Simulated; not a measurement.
# P_Zn (+2) in a 72-atom cell of ZnO (P6_3mc)

Wanted: the geometry of P_Zn at charge +2 in ZnO (P6_3mc), and the states that it brings. We take a cell of 72 host atoms with 1 Zn taken out and 1 P put in.

Method: plane-wave PAW DFT, r2SCAN; relaxation and single points of a defect supercell at fixed charge in a uniform background.

### Step 1. The starting structure

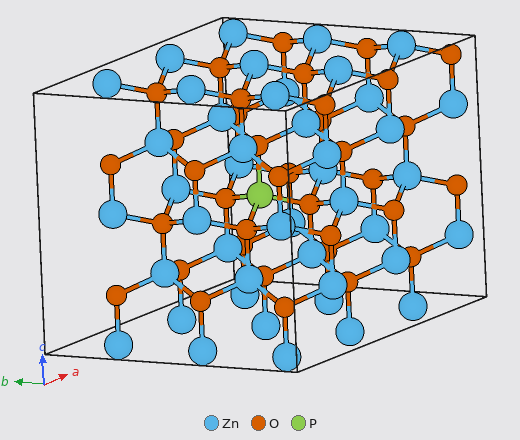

The cell as given, from a free direction (zinc blue, oxygen orange, phosphorus green). Some periodic images of atoms are drawn too.

The cell holds 72 atoms: 35 Zn, 36 O and 1 P. Its edges and angles: a = 9.705 Å, b = 9.705 Å, c = 10.424 Å, α = 90.0°, β = 90.0°, γ = 120.0°. It derives from ZnO (space group P6_3mc). Nearest the centre at fractional (0.444, 0.556, 0.500): P38 at 0.00 Å, O11 at 1.97 Å, O43 at 1.97 Å, O35 at 1.97 Å, O40 at 1.98 Å, Zn9 at 3.21 Å, Zn41 at 3.21 Å, Zn13 at 3.21 Å. The cell carries charge +2.

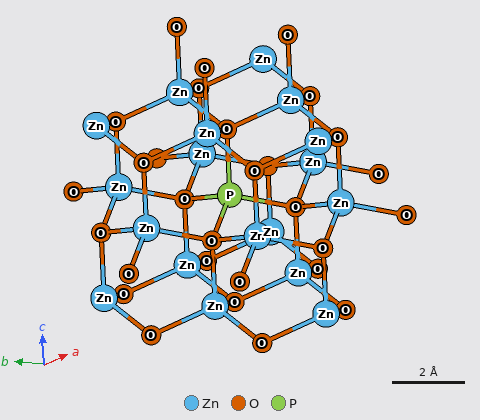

The atoms within 5 Å of the centre.

Known beforehand: the electronic dielectric constant, (5.30, 5.30, 5.34), and the static one, (10.07, 10.07, 10.93), from a response run on this crystal (DFPT, PBEsol) at that run's own cell.

The cell's shortest repeat is 9.7 Å.

The run is spin-polarised, with the moment locked to 1 μB.

### Step 2. Relaxing the atoms, r2SCAN

Random displacements of about 0.05 Å break the site symmetry at the start, so that the relaxation can reach a distorted minimum if there is one. Forces are taken at one point at (¼, ¼, ¼). The cell holds 2 electrons fewer than the neutral one, with a uniform background that keeps it neutral on the whole. The electron count is odd, so at least one spin is unpaired; this run locks the moment at 1 μB.

The input, qp2_M1.relax/input.yaml:

```yaml
crystal:
  lattice:
    - [9.70468648, 0.0, 0.0]
    - [-4.85234324, 8.40450503, 0.0]
    - [0.0, 0.0, 10.424417]
  atoms:
    - { symbol: Zn, position: [0.22222222, 0.11111111, 0.25020876] }
    - { symbol: Zn, position: [0.11111111, 0.22222222, 0.00020876] }
    - { symbol: O, position: [0.22222222, 0.11111111, 0.43994624] }
    - { symbol: O, position: [0.11111111, 0.22222222, 0.18994624] }
    - { symbol: Zn, position: [0.22222222, 0.11111111, 0.75020876] }
    - { symbol: Zn, position: [0.11111111, 0.22222222, 0.50020876] }
    - { symbol: O, position: [0.22222222, 0.11111111, 0.93994624] }
    - { symbol: O, position: [0.11111111, 0.22222222, 0.68994624] }
    - { symbol: Zn, position: [0.22222222, 0.44444444, 0.25020876] }
    - { symbol: Zn, position: [0.11111111, 0.55555556, 0.00020876] }
    - { symbol: O, position: [0.22222222, 0.44444444, 0.43994624] }
    - { symbol: O, position: [0.11111111, 0.55555556, 0.18994624] }
    - { symbol: Zn, position: [0.22222222, 0.44444444, 0.75020876] }
    - { symbol: Zn, position: [0.11111111, 0.55555556, 0.50020876] }
    - { symbol: O, position: [0.22222222, 0.44444444, 0.93994624] }
    - { symbol: O, position: [0.11111111, 0.55555556, 0.68994624] }
    - { symbol: Zn, position: [0.22222222, 0.77777778, 0.25020876] }
    - { symbol: Zn, position: [0.11111111, 0.88888889, 0.00020876] }
    - { symbol: O, position: [0.22222222, 0.77777778, 0.43994624] }
    - { symbol: O, position: [0.11111111, 0.88888889, 0.18994624] }
    - { symbol: Zn, position: [0.22222222, 0.77777778, 0.75020876] }
    - { symbol: Zn, position: [0.11111111, 0.88888889, 0.50020876] }
    - { symbol: O, position: [0.22222222, 0.77777778, 0.93994624] }
    - { symbol: O, position: [0.11111111, 0.88888889, 0.68994624] }
    - { symbol: Zn, position: [0.55555556, 0.11111111, 0.25020876] }
    - { symbol: Zn, position: [0.44444444, 0.22222222, 0.00020876] }
    - { symbol: O, position: [0.55555556, 0.11111111, 0.43994624] }
    - { symbol: O, position: [0.44444444, 0.22222222, 0.18994624] }
    - { symbol: Zn, position: [0.55555556, 0.11111111, 0.75020876] }
    - { symbol: Zn, position: [0.44444444, 0.22222222, 0.50020876] }
    - { symbol: O, position: [0.55555556, 0.11111111, 0.93994624] }
    - { symbol: O, position: [0.44444444, 0.22222222, 0.68994624] }
    - { symbol: Zn, position: [0.55555556, 0.44444444, 0.25020876] }
    - { symbol: Zn, position: [0.44444444, 0.55555556, 0.00020876] }
    - { symbol: O, position: [0.55555556, 0.44444444, 0.43994624] }
    - { symbol: O, position: [0.44444444, 0.55555556, 0.18994624] }
    - { symbol: Zn, position: [0.55555556, 0.44444444, 0.75020876] }
    - { symbol: P, position: [0.44444444, 0.55555556, 0.50020876] }
    - { symbol: O, position: [0.55555556, 0.44444444, 0.93994624] }
    - { symbol: O, position: [0.44444444, 0.55555556, 0.68994624] }
    - { symbol: Zn, position: [0.55555556, 0.77777778, 0.25020876] }
    - { symbol: Zn, position: [0.44444444, 0.88888889, 0.00020876] }
    - { symbol: O, position: [0.55555556, 0.77777778, 0.43994624] }
    - { symbol: O, position: [0.44444444, 0.88888889, 0.18994624] }
    - { symbol: Zn, position: [0.55555556, 0.77777778, 0.75020876] }
    - { symbol: Zn, position: [0.44444444, 0.88888889, 0.50020876] }
    - { symbol: O, position: [0.55555556, 0.77777778, 0.93994624] }
    - { symbol: O, position: [0.44444444, 0.88888889, 0.68994624] }
    - { symbol: Zn, position: [0.88888889, 0.11111111, 0.25020876] }
    - { symbol: Zn, position: [0.77777778, 0.22222222, 0.00020876] }
    - { symbol: O, position: [0.88888889, 0.11111111, 0.43994624] }
    - { symbol: O, position: [0.77777778, 0.22222222, 0.18994624] }
    - { symbol: Zn, position: [0.88888889, 0.11111111, 0.75020876] }
    - { symbol: Zn, position: [0.77777778, 0.22222222, 0.50020876] }
    - { symbol: O, position: [0.88888889, 0.11111111, 0.93994624] }
    - { symbol: O, position: [0.77777778, 0.22222222, 0.68994624] }
    - { symbol: Zn, position: [0.88888889, 0.44444444, 0.25020876] }
    - { symbol: Zn, position: [0.77777778, 0.55555556, 0.00020876] }
    - { symbol: O, position: [0.88888889, 0.44444444, 0.43994624] }
    - { symbol: O, position: [0.77777778, 0.55555556, 0.18994624] }
    - { symbol: Zn, position: [0.88888889, 0.44444444, 0.75020876] }
    - { symbol: Zn, position: [0.77777778, 0.55555556, 0.50020876] }
    - { symbol: O, position: [0.88888889, 0.44444444, 0.93994624] }
    - { symbol: O, position: [0.77777778, 0.55555556, 0.68994624] }
    - { symbol: Zn, position: [0.88888889, 0.77777778, 0.25020876] }
    - { symbol: Zn, position: [0.77777778, 0.88888889, 0.00020876] }
    - { symbol: O, position: [0.88888889, 0.77777778, 0.43994624] }
    - { symbol: O, position: [0.77777778, 0.88888889, 0.18994624] }
    - { symbol: Zn, position: [0.88888889, 0.77777778, 0.75020876] }
    - { symbol: Zn, position: [0.77777778, 0.88888889, 0.50020876] }
    - { symbol: O, position: [0.88888889, 0.77777778, 0.93994624] }
    - { symbol: O, position: [0.77777778, 0.88888889, 0.68994624] }
  host:
    repeats: [3, 3, 2]
    atoms:
      - { symbol: Zn, position: [0.66666667, 0.33333333, 0.50041752] }
      - { symbol: Zn, position: [0.33333333, 0.66666667, 0.00041752] }
      - { symbol: O, position: [0.66666667, 0.33333333, 0.87989248] }
      - { symbol: O, position: [0.33333333, 0.66666667, 0.37989248] }
total_charge: 2
basis:
  ecutwfc: 500
  xc_grid: 2
hamiltonian:
  xc: r2scan
  pseudopotentials: { kind: paw, paw: { folder: soft_1 } }
kpoints:
  mp_grid: { grid: [1, 1, 1], shift: [0.25, 0.25, 0.25] }
magnetization:
  spin_polarized: true
  initial_magnetization: 1
  spin_locking: { lock_magnetization: hard }
scf:
  occupations: { method: fixed }
  max_iter: 60
output:
  forces: true
  charged_corrections:
    epsilon: [5.3, 5.3, 5.34]
    static_epsilon: [10.07, 10.07, 10.93]
    defect_position: [0.444444, 0.555556, 0.500209]
relax:
  f_tol: 0.02
  max_steps: 80
  random_displacement: { amplitude: 0.05, seed: 4730 }
checkpoint:
  write: "../qp2_M1.relax.run"
  compress: false
  write_wavefunctions: true
  write_every: 100000
```

The run is started by

```bash
> dft run input.yaml --threads 4 --pin off --max-ram 15073MiB --backend cpu --events-out ev --progress --plain --runs-dir out
```

Numbers of over 12 decimals in the logs are rounded to 6 here.

What it wrote:

```text
[... repeated set-up lines and file paths are left out, and long positions are rounded to six places ...]
Warning: This run holds its total moment fixed (magnetization.spin_locking.lock_magnetization: hard) and mixes its density by anderson or broyden (scf.mixing.algorithm, typed or taken by auto). [...]
Engine: dft, aarch64-unknown-linux-gnu
Pseudopotentials: kind: paw
Pseudopotential: Zn, paw, valence charge 12, recommended cutoff 500 eV (meta_gga), soft_1/Zn.paw
Pseudopotential: O, paw, valence charge 6, recommended cutoff 500 eV (meta_gga), soft_1/O.paw
Pseudopotential: P, paw, valence charge 5, recommended cutoff 500 eV (meta_gga), soft_1/P.paw
Functional definition: r2SCAN
  parameter k0 = 0.174
  parameter k1 = 0.065
  parameter a1 = 4.9479
  exchange = r2scan_x(k0 = k0, k1 = k1, a1 = a1)
  correlation = r2scan_c
Crystal: 72 atoms, lattice volume = 850.248 Å³
Basis set: ecut = 500 eV, 21561 PW (Γ), exchange–correlation on 144×144×160 points (8 copies of the dense FFT grid, shifted against one another)
Bands: 392, of which v1, the nominal top of the filled ones, is band 320 counted from 1 (319 counted from 0)
Symmetry: 1 space group operations
k-points: 1
Non-local potential: Zn, projectors of the file, l = 0: 2, l = 1: 2, l = 2: 3, l = 3: 1
Non-local potential: O, projectors of the file, l = 0: 2, l = 1: 2, l = 2: 1
Non-local potential: P, projectors of the file, l = 0: 2, l = 1: 2, l = 2: 1
PAW form: soft (Blöchl's): semilocal exchange-correlation on the pseudo side does not see the compensation charge
PAW frozen core: Zn, regenerated for the run's functional (the file was generated under x = pbe(κ = 0.804, μ = 0.219515), c = pbe(β = 0.066725))
PAW frozen core: O, regenerated for the run's functional (the file was generated under x = pbe(κ = 0.804, μ = 0.219515), c = pbe(β = 0.066725))
PAW frozen core: P, regenerated for the run's functional (the file was generated under x = pbe(κ = 0.804, μ = 0.219515), c = pbe(β = 0.066725))
PAW one-centre angular grid: Zn, 590 points (default); XC on 160 Gauss nodes
PAW one-centre angular grid: O, 302 points (default); XC on 160 Gauss nodes
PAW one-centre angular grid: P, 302 points (default); XC on 160 Gauss nodes
Initial density: superposition of atomic densities (chi_scale 0.1, normalization cell, long waves kept (reshape's long-wave potential 0.43 eV rms))
Starting moments: Σ|m| = 1 μB on 72 of 72 sites
Initial wavefunctions: pseudopotential atomic-orbital guess
Functional: x = r2scan, c = r2scan; τ floored in thin density (d = 2e-4 eV/Å³)
SCF iter   1: F=—  HF=-137696.629136 eV  |F-HF|=—  |Δ(HF+E_count)|=         —  Δρ=7.23e-2 (↑6.98e-2 ↓7.23e-2)  dr2=1.26e2  dr2_τ=4.72e-1  dr2_m=1.54e-2  M=1.000 μB ∫|m|=1.000 μB  β_m=1.20  ethr=3.10e-3  ⟨swp⟩=5.0  Hψ=3500  notcnv=0  defer=140
preconditioner: auto → Resta (q_TF=auto, 2.601 Å⁻¹)  ε∞=5.5  [insulator: Δε(μ)=0.715 eV  Ē_g=15.129 eV  n_scr=242 (ndim 8)  ℏωp=32.2 eV  f_vac=0.000  ε∞_Penn≈5.5]
spin=Collinear: Resta preconditioning applied to the charge; magnetization (m = ρ↑ − ρ↓) channel mixes plain (no charge-response kernel on spin).
SCF iter   2: F=—  HF=-137670.208474 eV  |F-HF|=—  |Δ(HF+E_count)|=    2.64e1  Δρ=3.77e-2 (↑3.74e-2 ↓3.77e-2)  dr2=4.06e1  dr2_τ=1.13e-1  dr2_m=9.89e-2  M=1.000 μB ∫|m|=1.073 μB  β_m=1.20  ethr=3.10e-3  ⟨swp⟩=3.0  Hψ=1435  notcnv=0  defer=138  κ⁻¹=1.0e0(r=1)
SCF iter   3: F=—  HF=-137662.631550 eV  |F-HF|=—  |Δ(HF+E_count)|=    7.58e0  Δρ=1.03e-2 (↑1.03e-2 ↓9.69e-3)  dr2=4.81e0  dr2_τ=2.91e-2  dr2_m=7.81e-2  M=1.000 μB ∫|m|=1.355 μB  β_m=1.20  ethr=3.10e-3  ⟨swp⟩=3.5  Hψ=1476  notcnv=0  defer=140  κ⁻¹=3.5e-2(r=2)
SCF iter   4: F=—  HF=-137661.809908 eV  |F-HF|=—  |Δ(HF+E_count)|=   8.22e-1  Δρ=6.58e-3 (↑6.56e-3 ↓6.58e-3)  dr2=1.52e0  dr2_τ=1.13e-2  dr2_m=3.43e-3  M=1.000 μB ∫|m|=1.199 μB  β_m=1.20  ethr=7.52e-4  ⟨swp⟩=3.0  Hψ=1470  notcnv=0  defer=141  κ⁻¹=1.3e-2(r=3)
SCF iter   5: F=—  HF=-137662.195902 eV  |F-HF|=—  |Δ(HF+E_count)|=   3.86e-1  Δρ=4.48e-3 (↑4.30e-3 ↓4.48e-3)  dr2=3.79e-1  dr2_τ=3.16e-3  dr2_m=2.33e-3  M=1.000 μB ∫|m|=1.180 μB  β_m=1.20  ethr=2.38e-4  ⟨swp⟩=3.0  Hψ=1466  notcnv=0  defer=141  κ⁻¹=1.7e-3(r=4)
SCF iter   6: F=—  HF=-137662.403234 eV  |F-HF|=—  |Δ(HF+E_count)|=   2.07e-1  Δρ=2.19e-3 (↑2.19e-3 ↓1.96e-3)  dr2=9.07e-2  dr2_τ=6.13e-4  dr2_m=2.26e-3  M=1.000 μB ∫|m|=1.203 μB  β_m=1.20  ethr=5.92e-5  ⟨swp⟩=3.0  Hψ=1260  notcnv=0  defer=141  κ⁻¹=1.1e-3(r=5)
SCF iter   7: F=—  HF=-137662.389328 eV  |F-HF|=—  |Δ(HF+E_count)|=   1.39e-2  Δρ=9.58e-4 (↑9.57e-4 ↓9.58e-4)  dr2=2.06e-2  dr2_τ=2.48e-4  dr2_m=1.69e-4  M=1.000 μB ∫|m|=1.206 μB  β_m=1.20  ethr=1.42e-5  ⟨swp⟩=3.0  Hψ=1262  notcnv=0  defer=141  κ⁻¹=6.9e-5(r=6)
SCF iter   8: F=—  HF=-137662.375662 eV  |F-HF|=—  |Δ(HF+E_count)|=   1.37e-2  Δρ=5.76e-4 (↑5.76e-4 ↓5.64e-4)  dr2=7.00e-3  dr2_τ=1.05e-4  dr2_m=2.79e-5  M=1.000 μB ∫|m|=1.205 μB  β_m=1.20  ethr=3.23e-6  ⟨swp⟩=2.0  Hψ=1245  notcnv=0  defer=141  κ⁻¹=2.7e-5(r=7)
SCF iter   9: F=—  HF=-137662.380501 eV  |F-HF|=—  |Δ(HF+E_count)|=   4.84e-3  Δρ=3.42e-4 (↑3.42e-4 ↓3.37e-4)  dr2=1.85e-3  dr2_τ=2.00e-5  dr2_m=2.01e-5  M=1.000 μB ∫|m|=1.207 μB  β_m=1.20  ethr=1.10e-6  ⟨swp⟩=2.0  Hψ=1427  notcnv=0  defer=141  κ⁻¹=6.3e-6(r=8)
[...]
relax step   9: F+E_penalty+E_count = -137667.88886092 eV  Δ(F+E_penalty+E_count) = -1.116e-4 eV  max|allowed force component| = 1.870e-2 eV/Å  Δτ_max = 0.0017 Å  (7 SCF iters, accepted)
NSCF: frozen V_eff on 1 k-points
the band table was solved once a step of the walk had ended and its energy, with any forces and stress, was formed, with the checks that follow a solve (3063 applications of the Hamiltonian). They found nothing against the state; [...]
iter 1 solved again at ethr=1.62e-12 eV; its pass at ethr=3.10e-3 eV (dr2=1.03e-8 eV) is discarded
SCF iter   1: F=—  HF=-137667.888861 eV  |F-HF|=—  |Δ(HF+E_count)|=         —  Δρ=7.56e-7 (↑6.21e-7 ↓7.56e-7)  dr2=1.05e-8  dr2_τ=1.37e-10  dr2_m=3.95e-10  M=1.000 μB ∫|m|=1.041 μB  β_m=1.20  ethr=1.62e-12  ⟨swp⟩=2.0  Hψ=2803  notcnv=0
SCF iter   2: F=-137667.888861 eV  HF=-137667.888861 eV  |F-HF|=2.01e-9  |Δ(HF+E_count)|=   2.88e-9  Δρ=4.40e-7 (↑4.40e-7 ↓4.33e-7)  dr2=5.36e-9  dr2_τ=5.60e-11  dr2_m=1.40e-11  M=1.000 μB ∫|m|=1.041 μB  ethr=1.62e-12  ⟨swp⟩=2.0  Hψ=1431  notcnv=0
SCF 10 converged in 2 iterations: F = -137667.888861 eV  dr2 = 5.36e-9
NSCF: frozen V_eff on 1 k-points
the band table was solved once a step of the walk had ended and its energy, with any forces and stress, was formed, with the checks that follow a solve (2222 applications of the Hamiltonian). They found nothing against the state; [...]
SCF converged after 2 iterations
Stability not checked: this state was not tested for a lower state beside it, because the mixer in use, unlike msr1, does not test its closes by its own steps (another_mixer; see scf.mixing.algorithm and scf.lower_state_search)
Magnetization: 1.0000 μB (320.0000 up, 319.0000 down)
Absolute magnetization: 1.0593 μB (∫|ρ↑−ρ↓|, with the PAW one-centre terms)
Spin contamination: 0.0002 ħ² per cell (⟨S²⟩ above its minimum at these occupations)
Per-site moments (μB) at R_I (Å): [(0.00149029, 0.804331), (0.00170347, 0.809409), (0.010950, 0.796212), [... 69 left out ...]
Free energy (F): -137667.888861 eV
Harris-Foulkes:  -137667.888861 eV  (|F-HF|=2.01e-9)
Internal energy: -137667.888861 eV  (E = F + TS)
E sigma→0 (E₀):  -137667.888861 eV
Fermi energy:    9.375478 (↑ 9.375478, ↓ 6.794558) eV
--- Per-component energies (eV) ---
  E_band       = 784.333215
  E_kinetic    = 11252.869300
  E_local      = -78768.107311  (includes V_loc(G=0)·N_el)
  E_nonlocal   = 30986.936097
  E_hartree    = 29741.042445
  E_xc         = -5029.450956
  E_vxc        = -5481.660596  (∫ρ·V_xc dr)
  E_paw        = -73639.485617  (= ΣΔE_a)
  E_vpaw       = -17010.904381  (= ΣTr[D̂ρ^β])
  E_aug_tail   = 0.011523  (compensation charges beyond the density's cutoff)
  E_vtau       = 323.105250  (kinetic-family band-sum trace: ∫τ·v_τ [+ j·A + Jᵃ·Aᵃ] dr)
  E_ewald      = -52204.072030
  E_core_change = -7.632313  (= ΣΔE_core)
  E_smearing   = -0.000000  (= −TS)
  E_closure    = -0.000000  (closes the sum)
  E_deformation_potential = 28.277279  (in the stress; not in F)
  Σ components = -137667.888861   (vs F -137667.888861, Δ=0.00e0)
--- Forces (eV/Å), atoms counted from 1 ---
  atom   1  Zn    -0.00047657     0.00094230     0.00143636
  atom   2  Zn    -0.00050981     0.00036093     0.00016069
  [... 6 atoms left out ...]
  atom   9  Zn    -0.00161078    -0.00128815    -0.00065080
  [... 1 atom left out ...]
  atom  11  O     -0.00434980    -0.00132896     0.00331917
  [... 1 atom left out ...]
  atom  13  Zn     0.00250085     0.00231126    -0.00118609
  [... 19 atoms left out ...]
  atom  33  Zn     0.00238535    -0.00149053    -0.00469487
  [... 1 atom left out ...]
  atom  35  O      0.00746332    -0.00386784     0.00737147
  [... 2 atoms left out ...]
  atom  38  P     -0.00307992     0.00209576    -0.01846638
  [... 1 atom left out ...]
  atom  40  O      0.00031101    -0.00186956     0.01525977
  atom  41  Zn     0.00001601     0.00144578    -0.00308033
  [... 1 atom left out ...]
  atom  43  O     -0.00045005     0.00429043     0.00394851
  [... 1 atom left out ...]
  atom  45  Zn    -0.00029515    -0.00025767    -0.00065914
  [... 27 atoms left out ...]
  max |Σ_I F_I| component: 1.69e-2 eV/Å
--- Charged-cell corrections in eV (Makov–Payne, q = +2.000 e, ε = [10.070, 10.070, 10.930]) ---
  F (periodic)     = -137667.888861  (uncorrected; the corrections below are reported, never added to it)
  E_corr1          = +0.837245  (monopole, q²α_M/2ε̄L, of the cell on which ε is isotropic)
  F Makov-Payne    = -137667.051616  (F + E_corr1; no measured alignment; for a localised charge, not one spread in a band: unchecked)
  no potential alignment in this run, which stands beside a crystal: run the host's input off dft write-host-input, and read the two finished runs by dft place-levels (neither reads a slab, a wire or a sheet, whose cell leaves a vacuum)
--- Band table (eV) ---
  k-point 0 ↑: bands = ["-16.1377", "-13.8227", "-13.8193", "-13.7869", [... 384 left out ...] "17.4501", "17.5692", "17.6535", "17.7795"]
  k-point 0 ↓: bands = ["-16.1204", "-13.8035", "-13.7995", "-13.7695", [... 384 left out ...] "17.4828", "17.6029", "17.6852", "17.8128"]
--- Relaxed structure (9 steps of the walk, 9 accepted, 0 SCFs on fresh bases) ---
  F+E_penalty+E_count = -137667.88886092 eV   max|allowed force component| = 1.870e-2 eV/Å
  atoms:
    - { symbol: Zn, position: [0.221835, 0.108956, 0.247008] }
    - { symbol: Zn, position: [0.110733, 0.220586, 0.000612] }
    [... 6 atoms left out ...]
    - { symbol: Zn, position: [0.223787, 0.444433, 0.238503] }
    [... 1 atom left out ...]
    - { symbol: O, position: [0.269010, 0.467173, 0.452206] }
    [... 1 atom left out ...]
    - { symbol: Zn, position: [0.208844, 0.436944, 0.752432] }
    [... 19 atoms left out ...]
    - { symbol: Zn, position: [0.555376, 0.444496, 0.238893] }
    [... 1 atom left out ...]
    - { symbol: O, position: [0.532920, 0.467006, 0.452342] }
    [... 2 atoms left out ...]
    - { symbol: P, position: [0.444806, 0.555013, 0.502016] }
    [... 1 atom left out ...]
    - { symbol: O, position: [0.444650, 0.555076, 0.652295] }
    - { symbol: Zn, position: [0.555433, 0.776227, 0.238763] }
    [... 1 atom left out ...]
    - { symbol: O, position: [0.532598, 0.730825, 0.452156] }
    [... 1 atom left out ...]
    - { symbol: Zn, position: [0.562870, 0.791101, 0.752605] }
    [... 27 atoms left out ...]
```

Wall time 12 min (4 threads of Arm Neoverse V1, shared host); peak memory 5 GiB; 47 min of CPU time.

(Continued in part 2 of 2.)

[Logs are printed without paths, hosts, clocks, repeated set-up lines and the standing remarks that a program may print on its own settings, such as how far it seeks lower states.]

[Hosts, paths, dates, database ids (printed as entryN), source tags and the programs' standing remarks are cut or masked in the printed files.]

[A defect's name tells the site on which it was built; relaxed atoms can leave that site.]

[For some hosts the program warned that the k-mesh of the response run may be too coarse for force constants and the static dielectric constant; such warnings are not shown here.]
